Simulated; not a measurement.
# InP: the cost of one run

Program: an electronic-structure code. Level of theory: DFT PBEsol, scalar-relativistic, plane waves, PAW. These are calculated values, not measurements.

1 further run of the same task is left out (set aside as unsound or not needed).

### 1 Starting point

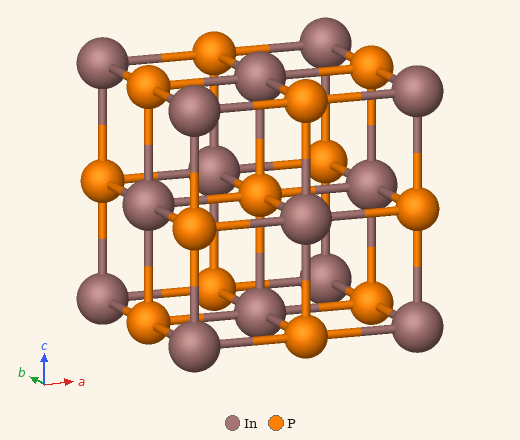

The starting structure, seen slightly off an axis (indium brown, phosphorus orange). Atoms on the faces are drawn again on the opposite ones. The cell drawn here is the conventional one.

As a file:

```
In P
1.0
     0.00000    2.73107    2.73107
     2.73107    0.00000    2.73107
     2.73107    2.73107    0.00000
In P
1 1
Direct
  0.00000 0.00000 0.00000
  0.50000 0.50000 0.50000
```

This cell was relaxed beforehand with the same method: volume 20.37 Å³/atom, gap on the mesh none (metal).

### 2 The cell under 9 GPa

What is minimised here is the enthalpy; the energy can go up as the cell is squeezed.

input.yaml reads:

```yaml
crystal:
  lattice:
    - [0.0, 2.7310715423, 2.7310715423]
    - [2.7310715423, 0.0, 2.7310715423]
    - [2.7310715423, 2.7310715423, 0.0]
  atoms:
    - { symbol: In, position: [0.0, 0.0, 0.0] }
    - { symbol: P, position: [0.5, 0.5, 0.5] }
basis:
  ecutwfc: 420
kpoints:
  mp_grid: { grid: [14, 14, 14] }
hamiltonian:
  xc: pbesol
scf:
  occupations: { method: fermi_dirac, width: 0.15 }
output:
  forces: true
  stress: true
  eigenvalues: true
relax:
  adjacent_minimum: "off"
  f_tol: 0.001
  max_steps: 60
  cell: { stress_tol: 0.02, p_target: 9.0 }
```

Run with:

```console
> dft run input.yaml --threads 1 --pin off --max-ram 3072MiB --backend cpu --events-out ev --progress --plain --runs-dir out
```

Q: Estimate wall time and peak memory on 1 thread of AMD EPYC 9R45 (Zen 5), shared host.

About 8.1 s, with a peak of 0.43 GiB.
